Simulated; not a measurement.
**AlSiH (triplet): wave-function methods side by side at distance Al2–H3 = 1.301 Å, 6-31G**

How much of the correlation energy of AlSiH (triplet) does each wave-function method recover here?

Computed with an electronic-structure code, Gaussian basis. Level: 6-31G, core rule «outside noble gas», up to 10 orbitals frozen.

To be run: UHF; CCSD(T) on ROHF; CCSD(T) on UHF; BCCD(T) on ROHF; CISD; CCSDT(Q) on ROHF; CCSDT(Q) on UHF; CISDTQ; CCSDTQ on ROHF; CCSDTQ on UHF; CASSCF and MRCISD+Q, 4 electrons in 4 orbitals; CASSCF and NEVPT2, 4 electrons in 4 orbitals; CASSCF and MRCISD+Q, 8 electrons in 9 orbitals; CASSCF and NEVPT2, 8 electrons in 9 orbitals; Full CI.

22 further runs of the same task are left out: 3 for a mislabelled method, 1 for a known fault of the program, 13 that didn't finish, 5 set aside as unsound or not needed.

## (1) The geometry

The geometry derives from a PBE0/def2-TZVP stationary point (not a proven minimum). One bond is set to the value named and the two fragments are kept rigid.

3 atoms, charge 0, spin multiplicity 3.

Atoms are counted from 1 here; the program's logs count them from 0.

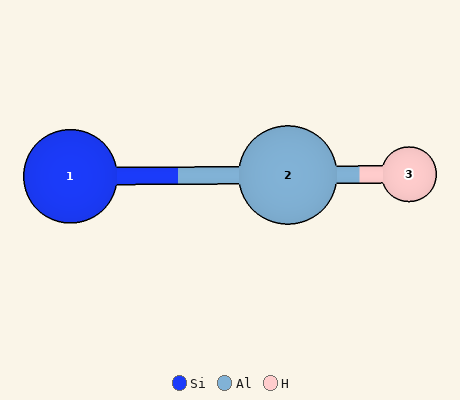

The geometry (silicon blue, aluminium light blue, hydrogen pink); atoms are numbered from 1 in the order of the file.

In the tables R marks a restricted open-shell determinant and U an unrestricted one; 'pair' is the active space of 4 electrons in 4 orbitals; 'valence' is the active space of 8 electrons in 9 orbitals; energies count from the table's Hartree-Fock row.

## (2) UHF

in.yaml

```yaml
crystal:
  periodic: [false, false, false]
  atoms:
    - {symbol: Si, position_ang: [0.000000, 0.000000, 1.989311]}
    - {symbol: Al, position_ang: [0.000000, 0.000000, -0.344156]}
    - {symbol: H, position_ang: [0.000000, 0.000000, -1.645156]}
basis:
  gaussian: {orbitals: 6-31G}
magnetization: {spin_polarized: true, initial_magnetization: 2}
hamiltonian: {xc: hf}
output: {orbitals: {seedname: orbitals}}
```

Run with:

```bash
dft run in.yaml --threads 1 --pin off --events-out ev --progress --plain --max-ram 2393MiB
```

Output:

```text
Functional definition: HF
  name "HF"
  cite "Fock, Z. Phys. 61, 126 (1930) doi:10.1007/BF01340294"
  parent pbe
  exchange = exact_x
  correlation = 0
310 factors; integrals over basis functions are off by at most 1.5e-4 eV
mean field evaluation 1: about -14455.6934 eV, gradient 5.7e0 eV
mean field evaluation 2: about -14455.6976 eV, gradient 5.7e0 eV
mean field evaluation 4: about -14456.1128 eV, gradient 6.8e-1 eV
mean field evaluation 8: about -14456.1216 eV, gradient 4.5e-3 eV
mean field evaluation 16: about -14456.0665 eV, gradient 5.7e-1 eV
mean field evaluation 32: about -14451.9144 eV, gradient 7.5e0 eV
mean field -14456.12162283 eV, -531.2526709280 hartree, gradient 2.2e-5 eV, S^2 2.008054; 0 other end points of the search recorded, 0 dependent functions left out
reference -14456.12162283 eV, -531.2526709280 hartree; 15, 13 occupied and 13, 15 virtual orbitals, 310 factors
Total energy: -14456.12162283 eV, -531.2526709280 hartree
```

Run time: 0.27 s. Hardware: 1 thread of Arm Neoverse V1, shared host.

From the report: ⟨S²⟩ of the determinant 2.008 (pure triplet: 2.00).

## (3) CCSD(T) on ROHF

Changes to in.yaml since step 2:

```diff
@@ -8,4 +8,4 @@
   gaussian: {orbitals: 6-31G}
-magnetization: {spin_polarized: true, initial_magnetization: 2}
-hamiltonian: {xc: hf}
-output: {orbitals: {seedname: orbitals}}
+magnetization: {spin_polarized: false, initial_magnetization: 2}
+correlation: {method: ccsd_t, electrons: outside_noble_gas}
+output: {forces: true}
```

Same command.

Output (excerpt; [...] marks lines left out):

```text
Functional definition: HF
  name "HF"
  cite "Fock, Z. Phys. 61, 126 (1930) doi:10.1007/BF01340294"
  parent pbe
[...]
310 factors; integrals over basis functions are off by at most 1.5e-4 eV
[...]
mean field -14456.07634903 eV, -531.2510071463 hartree, gradient 1.4e-6 eV, S^2 2.000000; 7 other end points of the search recorded, 0 dependent functions left out
[...]
determinant -14456.07634903 eV, -531.2510071463 hartree, with singles and doubles -14458.28689437 eV, -531.3322431892 hartree
determinant -14454.51982081 eV, -531.1938057894 hartree, with singles and doubles -14457.11577481 eV, -531.2892053392 hartree
determinant -14453.83129061 eV, -531.1685027712 hartree, with singles and doubles -14455.75342913 eV, -531.2391400589 hartree
determinant -14452.87416950 eV, -531.1333292191 hartree, with singles and doubles -14455.42052954 eV, -531.2269062246 hartree
10 core orbitals not correlated: weight in the atoms' cores, before any rotation towards them, 1.000 or more for the frozen orbitals, at most 0.000 for the correlated occupied ones
reference -14456.07634903 eV, -531.2510071463 hartree; 5, 3 occupied and 13, 15 virtual orbitals, 310 factors
second order -1.62121666 eV of doubles, -0.02743884 eV of singles
cycle   1  -2.21060488 eV  change   -6.0e-5 eV  update   6.5e-4
[...]
cycle   9  -2.21051084 eV  change    4.7e-7 eV  update   4.5e-7
perturbative correction -0.06691301 eV, -0.0024590078 hartree
[...]
Total energy: -14458.35377288 eV, -531.3347009292 hartree
Atom 0 at     0.000000     0.000000     1.989311 Å, force    -0.000000     0.000000     1.170139 eV/Å
Atom 1 at     0.000000     0.000000    -0.344156 Å, force     0.000000     0.000000     6.426300 eV/Å
Atom 2 at     0.000000     0.000000    -1.645156 Å, force     0.000000     0.000000    -7.596439 eV/Å
Dipole moment:     0.000000    -0.000000    -0.491669 e Å
```

It took 1.1 s on 1 thread of Arm Neoverse V1, shared host.

From the report: correlation -2.2774 eV; T1 0.033; largest double amplitude 0.09.

## (4) CCSD(T) on UHF

Changes to in.yaml since step 3:

```diff
@@ -8,3 +8,3 @@
   gaussian: {orbitals: 6-31G}
-magnetization: {spin_polarized: false, initial_magnetization: 2}
+magnetization: {spin_polarized: true, initial_magnetization: 2}
 correlation: {method: ccsd_t, electrons: outside_noble_gas}
```

The command is unchanged.

Output (excerpt; [...] marks lines left out):

```text
Functional definition: HF
  name "HF"
  cite "Fock, Z. Phys. 61, 126 (1930) doi:10.1007/BF01340294"
  parent pbe
[...]
310 factors; integrals over basis functions are off by at most 1.5e-4 eV
[...]
mean field -14456.12162283 eV, -531.2526709280 hartree, gradient 2.1e-6 eV, S^2 2.008054; 9 other end points of the search recorded, 0 dependent functions left out
determinant -14456.12162283 eV, -531.2526709280 hartree, with singles and doubles -14458.28765546 eV, -531.3322711589 hartree
determinant -14455.03745374 eV, -531.2128284487 hartree, with singles and doubles -14457.10317502 eV, -531.2887423055 hartree
determinant -14453.89789152 eV, -531.1709503095 hartree, with singles and doubles -14455.75278657 eV, -531.2391164453 hartree
determinant -14453.17029108 eV, -531.1442114866 hartree, with singles and doubles -14454.97519979 eV, -531.2105406581 hartree
[...]
10 core orbitals not correlated: weight in the atoms' cores, before any rotation towards them, 1.000 or more for the frozen orbitals, at most 0.000 for the correlated occupied ones
reference -14456.12162283 eV, -531.2526709280 hartree; 5, 3 occupied and 13, 15 virtual orbitals, 310 factors
second order -1.60696907 eV of doubles, -0.00000000 eV of singles
cycle   1  -2.16604205 eV  change   -9.4e-6 eV  update   6.7e-4
[...]
cycle   9  -2.16592153 eV  change    3.0e-7 eV  update   4.5e-7
perturbative correction -0.06636605 eV, -0.0024389073 hartree
[...]
Total energy: -14458.35391042 eV, -531.3347059835 hartree
Atom 0 at     0.000000     0.000000     1.989311 Å, force    -0.000000     0.000000     1.170267 eV/Å
Atom 1 at     0.000000     0.000000    -0.344156 Å, force    -0.000000    -0.000000     6.426345 eV/Å
Atom 2 at     0.000000     0.000000    -1.645156 Å, force     0.000000     0.000000    -7.596612 eV/Å
Dipole moment:    -0.000000     0.000000    -0.491791 e Å
```

It took 1.4 s on 1 thread of Arm Neoverse V1, shared host.

From the report: ⟨S²⟩ of the determinant 2.008 (pure triplet: 2.00); correlation -2.2323 eV; T1 0.031; largest double amplitude 0.09.

## (5) BCCD(T) on ROHF

Changes to in.yaml since step 4:

```diff
@@ -8,4 +8,3 @@
   gaussian: {orbitals: 6-31G}
-magnetization: {spin_polarized: true, initial_magnetization: 2}
-correlation: {method: ccsd_t, electrons: outside_noble_gas}
-output: {forces: true}
+magnetization: {spin_polarized: false, initial_magnetization: 2}
+correlation: {method: bccd_t, electrons: outside_noble_gas}
```

The command is unchanged.

Output (excerpt; [...] marks lines left out):

```text
Functional definition: HF
  name "HF"
  cite "Fock, Z. Phys. 61, 126 (1930) doi:10.1007/BF01340294"
  parent pbe
[...]
310 factors; integrals over basis functions are off by at most 1.5e-4 eV
[...]
mean field -14456.07634903 eV, -531.2510071463 hartree, gradient 1.4e-6 eV, S^2 2.000000; 7 other end points of the search recorded, 0 dependent functions left out
[...]
determinant -14456.07634903 eV, -531.2510071463 hartree, with singles and doubles -14458.28689437 eV, -531.3322431892 hartree
determinant -14454.51982081 eV, -531.1938057894 hartree, with singles and doubles -14457.11577481 eV, -531.2892053392 hartree
determinant -14453.83129061 eV, -531.1685027712 hartree, with singles and doubles -14455.75342913 eV, -531.2391400589 hartree
determinant -14452.87416950 eV, -531.1333292191 hartree, with singles and doubles -14455.42052954 eV, -531.2269062246 hartree
10 core orbitals not correlated: weight in the atoms' cores, before any rotation towards them, 1.000 or more for the frozen orbitals, at most 0.000 for the correlated occupied ones
reference -14456.07634903 eV, -531.2510071463 hartree; 5, 3 occupied and 13, 15 virtual orbitals, 310 factors
second order -1.62121666 eV of doubles, -0.02743884 eV of singles
cycle   1  -2.20615306 eV  change    4.4e-3 eV  update   1.9e-2
[...]
cycle   9  -2.20026433 eV  change   -8.4e-7 eV  update   7.1e-6
perturbative correction -0.07284427 eV, -0.0026769777 hartree
Total energy: -14458.34945763 eV, -531.3345423467 hartree
```

It took 0.94 s on 1 thread of Arm Neoverse V1, shared host.

From the report: correlation -2.2731 eV; largest double amplitude 0.09.

## (6) CISD

Changes to in.yaml since step 5:

```diff
@@ -9,2 +9,2 @@
 magnetization: {spin_polarized: false, initial_magnetization: 2}
-correlation: {method: bccd_t, electrons: outside_noble_gas}
+correlation: {active_space: {ras: {orbitals: [3, 2, 13], electrons: 8, max_holes: 2, max_particles: 2}, fixed_orbitals: true}}
```

Same command.

Output:

```text
Functional definition: HF
  name "HF"
  cite "Fock, Z. Phys. 61, 126 (1930) doi:10.1007/BF01340294"
  parent pbe
  exchange = exact_x
  correlation = 0
310 factors; integrals over basis functions are off by at most 1.5e-4 eV
mean field evaluation 1: about -14455.7406 eV, gradient 7.0e0 eV
mean field evaluation 2: about -14455.7443 eV, gradient 7.0e0 eV
mean field evaluation 4: about -14456.0683 eV, gradient 1.1e0 eV
mean field evaluation 8: about -14456.0763 eV, gradient 3.5e-4 eV
mean field evaluation 16: about -14455.8577 eV, gradient 1.6e0 eV
mean field -14456.07634903 eV, -531.2510071463 hartree, gradient 1.4e-6 eV, S^2 2.000000; 4 other end points of the search recorded, 0 dependent functions left out
reference -14456.07634903 eV, -531.2510071463 hartree; 15, 13 occupied and 13, 15 virtual orbitals, 310 factors
state -14458.19362687 eV, -531.3288156719 hartree
Total energy: -14458.19362687 eV, -531.3288156719 hartree
```

Wall time 0.72 s (1 thread of Arm Neoverse V1, shared host).

From the report: 3,908 determinants.

## (7) CCSDT(Q) on ROHF

Changes to in.yaml since step 6:

```diff
@@ -9,2 +9,2 @@
 magnetization: {spin_polarized: false, initial_magnetization: 2}
-correlation: {active_space: {ras: {orbitals: [3, 2, 13], electrons: 8, max_holes: 2, max_particles: 2}, fixed_orbitals: true}}
+correlation: {method: ccsdt_q, electrons: outside_noble_gas}
```

The command is unchanged.

Output (excerpt; [...] marks lines left out):

```text
Functional definition: HF
  name "HF"
  cite "Fock, Z. Phys. 61, 126 (1930) doi:10.1007/BF01340294"
  parent pbe
[...]
540 factors; integrals over basis functions are off by at most 2.4e-7 eV
[...]
mean field -14456.07650053 eV, -531.2510127137 hartree, gradient 1.6e-6 eV, S^2 2.000000; 7 other end points of the search recorded, 0 dependent functions left out
[...]
determinant -14456.07650053 eV, -531.2510127137 hartree, with singles and doubles -14458.28705063 eV, -531.3322489315 hartree
determinant -14454.51997072 eV, -531.1938112984 hartree, with singles and doubles -14457.11592213 eV, -531.2892107530 hartree
determinant -14453.83143549 eV, -531.1685080954 hartree, with singles and doubles -14455.75288525 eV, -531.2391200717 hartree
determinant -14452.87428892 eV, -531.1333336077 hartree, with singles and doubles -14455.42066893 eV, -531.2269113472 hartree
10 core orbitals not correlated: weight in the atoms' cores, before any rotation towards them, 1.000 or more for the frozen orbitals, at most 0.000 for the correlated occupied ones
reference -14456.07650053 eV, -531.2510127137 hartree; 5, 3 occupied and 13, 15 virtual orbitals, 540 factors
second order -1.62123815 eV of doubles, -0.02743829 eV of singles
cycle   1  -2.00653951 eV  change   -3.6e-1 eV  update   8.0e-2
[...]
cycle  16  -2.30354464 eV  change    9.0e-7 eV  update   5.3e-7
perturbative correction -0.00505537 eV, -0.0001857816 hartree
Total energy: -14458.38510054 eV, -531.3358521995 hartree
```

Wall time 3 s (1 thread of Arm Neoverse V1, shared host).

From the report: correlation -2.3086 eV; T1 0.030; largest double amplitude 0.10.

## (8) CCSDT(Q) on UHF

Changes to in.yaml since step 7:

```diff
@@ -8,3 +8,3 @@
   gaussian: {orbitals: 6-31G}
-magnetization: {spin_polarized: false, initial_magnetization: 2}
+magnetization: {spin_polarized: true, initial_magnetization: 2}
 correlation: {method: ccsdt_q, electrons: outside_noble_gas}
```

The command is unchanged.

Output (excerpt; [...] marks lines left out):

```text
Functional definition: HF
  name "HF"
  cite "Fock, Z. Phys. 61, 126 (1930) doi:10.1007/BF01340294"
  parent pbe
[...]
540 factors; integrals over basis functions are off by at most 2.4e-7 eV
[...]
mean field -14456.12177383 eV, -531.2526764771 hartree, gradient 2.2e-6 eV, S^2 2.008054; 9 other end points of the search recorded, 0 dependent functions left out
determinant -14456.12177383 eV, -531.2526764771 hartree, with singles and doubles -14458.28781152 eV, -531.3322768940 hartree
determinant -14455.03759659 eV, -531.2128336982 hartree, with singles and doubles -14457.10332467 eV, -531.2887478050 hartree
determinant -14453.89803715 eV, -531.1709556614 hartree, with singles and doubles -14455.75293863 eV, -531.2391220335 hartree
determinant -14453.17044958 eV, -531.1442173114 hartree, with singles and doubles -14454.97538399 eV, -531.2105474274 hartree
determinant -14452.91823376 eV, -531.1349485507 hartree, with singles and doubles -14455.42340634 eV, -531.2270119451 hartree
determinant -14452.86645215 eV, -531.1330456117 hartree, with singles and doubles -14455.06891242 eV, -531.2139845337 hartree
10 core orbitals not correlated: weight in the atoms' cores, before any rotation towards them, 1.000 or more for the frozen orbitals, at most 0.000 for the correlated occupied ones
reference -14456.12177383 eV, -531.2526764771 hartree; 5, 3 occupied and 13, 15 virtual orbitals, 540 factors
second order -1.60699073 eV of doubles, -0.00000000 eV of singles
cycle   1  -1.96015779 eV  change   -3.5e-1 eV  update   8.0e-2
[...]
cycle  17  -2.25831062 eV  change    1.2e-7 eV  update   2.3e-7
perturbative correction -0.00562582 eV, -0.0002067451 hartree
Total energy: -14458.38571028 eV, -531.3358746068 hartree
```

It took 3.3 s on 1 thread of Arm Neoverse V1, shared host.

From the report: ⟨S²⟩ of the determinant 2.008 (pure triplet: 2.00); correlation -2.2639 eV; T1 0.028; largest double amplitude 0.10.

## (9) CISDTQ

Changes to in.yaml since step 8:

```diff
@@ -8,3 +8,3 @@
   gaussian: {orbitals: 6-31G}
-magnetization: {spin_polarized: true, initial_magnetization: 2}
-correlation: {method: ccsdt_q, electrons: outside_noble_gas}
+magnetization: {spin_polarized: false, initial_magnetization: 2}
+correlation: {active_space: {ras: {orbitals: [3, 2, 13], electrons: 8, max_holes: 4, max_particles: 4}, fixed_orbitals: true}}
```

Launched as before.

Output:

```text
Functional definition: HF
  name "HF"
  cite "Fock, Z. Phys. 61, 126 (1930) doi:10.1007/BF01340294"
  parent pbe
  exchange = exact_x
  correlation = 0
310 factors; integrals over basis functions are off by at most 1.5e-4 eV
mean field evaluation 1: about -14455.7406 eV, gradient 7.0e0 eV
mean field evaluation 2: about -14455.7443 eV, gradient 7.0e0 eV
mean field evaluation 4: about -14456.0683 eV, gradient 1.1e0 eV
mean field evaluation 8: about -14456.0763 eV, gradient 3.5e-4 eV
mean field evaluation 16: about -14455.8577 eV, gradient 1.6e0 eV
mean field -14456.07634903 eV, -531.2510071463 hartree, gradient 1.4e-6 eV, S^2 2.000000; 4 other end points of the search recorded, 0 dependent functions left out
reference -14456.07634903 eV, -531.2510071463 hartree; 15, 13 occupied and 13, 15 virtual orbitals, 310 factors
state -14458.38147852 eV, -531.3357190925 hartree
Total energy: -14458.38147852 eV, -531.3357190925 hartree
```

Wall time 4.3 s (1 thread of Arm Neoverse V1, shared host).

From the report: 276,300 determinants.

## (10) CCSDTQ on ROHF

Changes to in.yaml since step 9:

```diff
@@ -9,2 +9,2 @@
 magnetization: {spin_polarized: false, initial_magnetization: 2}
-correlation: {active_space: {ras: {orbitals: [3, 2, 13], electrons: 8, max_holes: 4, max_particles: 4}, fixed_orbitals: true}}
+correlation: {method: ccsdtq, electrons: outside_noble_gas}
```

Same command.

Output (excerpt; [...] marks lines left out):

```text
Functional definition: HF
  name "HF"
  cite "Fock, Z. Phys. 61, 126 (1930) doi:10.1007/BF01340294"
  parent pbe
[...]
540 factors; integrals over basis functions are off by at most 2.4e-7 eV
[...]
mean field -14456.07650053 eV, -531.2510127137 hartree, gradient 1.6e-6 eV, S^2 2.000000; 7 other end points of the search recorded, 0 dependent functions left out
[...]
determinant -14456.07650053 eV, -531.2510127137 hartree, with singles and doubles -14458.28705063 eV, -531.3322489315 hartree
determinant -14454.51997072 eV, -531.1938112984 hartree, with singles and doubles -14457.11592213 eV, -531.2892107530 hartree
determinant -14453.83143549 eV, -531.1685080954 hartree, with singles and doubles -14455.75288525 eV, -531.2391200717 hartree
determinant -14452.87428892 eV, -531.1333336077 hartree, with singles and doubles -14455.42066893 eV, -531.2269113472 hartree
10 core orbitals not correlated: weight in the atoms' cores, before any rotation towards them, 1.000 or more for the frozen orbitals, at most 0.000 for the correlated occupied ones
reference -14456.07650053 eV, -531.2510127137 hartree; 5, 3 occupied and 13, 15 virtual orbitals, 540 factors
second order -1.62123815 eV of doubles, -0.02743829 eV of singles
cycle   1  -2.00653951 eV  change   -3.6e-1 eV  update   8.0e-2
[...]
cycle  17  -2.30969148 eV  change    4.8e-7 eV  update   4.9e-7
Total energy: -14458.38619200 eV, -531.3358923099 hartree
```

Wall time 20 s (1 thread of Arm Neoverse V1, shared host).

From the report: correlation -2.3097 eV; T1 0.030; largest double amplitude 0.10.

## (11) CCSDTQ on UHF

Changes to in.yaml since step 10:

```diff
@@ -8,3 +8,3 @@
   gaussian: {orbitals: 6-31G}
-magnetization: {spin_polarized: false, initial_magnetization: 2}
+magnetization: {spin_polarized: true, initial_magnetization: 2}
 correlation: {method: ccsdtq, electrons: outside_noble_gas}
```

The command is unchanged.

Output (excerpt; [...] marks lines left out):

```text
Functional definition: HF
  name "HF"
  cite "Fock, Z. Phys. 61, 126 (1930) doi:10.1007/BF01340294"
  parent pbe
[...]
540 factors; integrals over basis functions are off by at most 2.4e-7 eV
[...]
mean field -14456.12177383 eV, -531.2526764771 hartree, gradient 2.2e-6 eV, S^2 2.008054; 9 other end points of the search recorded, 0 dependent functions left out
determinant -14456.12177383 eV, -531.2526764771 hartree, with singles and doubles -14458.28781152 eV, -531.3322768940 hartree
determinant -14455.03759659 eV, -531.2128336982 hartree, with singles and doubles -14457.10332467 eV, -531.2887478050 hartree
determinant -14453.89803715 eV, -531.1709556614 hartree, with singles and doubles -14455.75293863 eV, -531.2391220335 hartree
determinant -14453.17044958 eV, -531.1442173114 hartree, with singles and doubles -14454.97538399 eV, -531.2105474274 hartree
determinant -14452.91823376 eV, -531.1349485507 hartree, with singles and doubles -14455.42340634 eV, -531.2270119451 hartree
determinant -14452.86645215 eV, -531.1330456117 hartree, with singles and doubles -14455.06891242 eV, -531.2139845337 hartree
10 core orbitals not correlated: weight in the atoms' cores, before any rotation towards them, 1.000 or more for the frozen orbitals, at most 0.000 for the correlated occupied ones
reference -14456.12177383 eV, -531.2526764771 hartree; 5, 3 occupied and 13, 15 virtual orbitals, 540 factors
second order -1.60699073 eV of doubles, -0.00000000 eV of singles
cycle   1  -1.96015779 eV  change   -3.5e-1 eV  update   8.0e-2
[...]
cycle  18  -2.26447537 eV  change    4.4e-7 eV  update   4.9e-7
Total energy: -14458.38624920 eV, -531.3358944118 hartree
```

Wall time 22 s (1 thread of Arm Neoverse V1, shared host).

From the report: ⟨S²⟩ of the determinant 2.008 (pure triplet: 2.00); correlation -2.2645 eV; T1 0.027; largest double amplitude 0.10.

[end of part 1 of 2]
